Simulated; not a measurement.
# Au on the Ca site in CaF₂: how the atoms around it move

Au on the Ca site in CaF₂, a crystal with space group Fm3̄m: charge state +1, in a supercell of 81 atoms whose total spin moment was set to 2 μB. The atoms were relaxed with PBEsol.

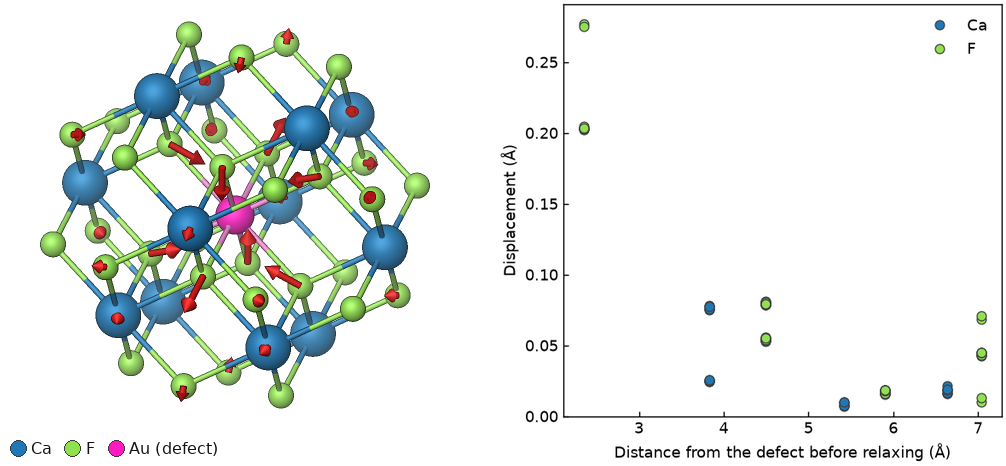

Left: the surroundings of the defect before relaxing, with arrows 5 times as long as the displacements. Right: how far each other atom moves.

The nearest neighbours of the Au atom are eight F. Some of them move toward it and others away: F from 2.35 Å to 2.17–2.62 Å. The largest displacement of another atom is 0.28 Å; beyond 5.7 Å, half the shortest distance between a defect and its periodic image, no atom moves by more than 0.08 Å.

Run time: 7.2 min on 4 threads of Arm Neoverse V1, shared host (relaxation of atoms, PBEsol, spin-polarised, Ca26AuF54, 81 atoms, charge +1, k-mesh 1×1×1, cutoff 420 eV).
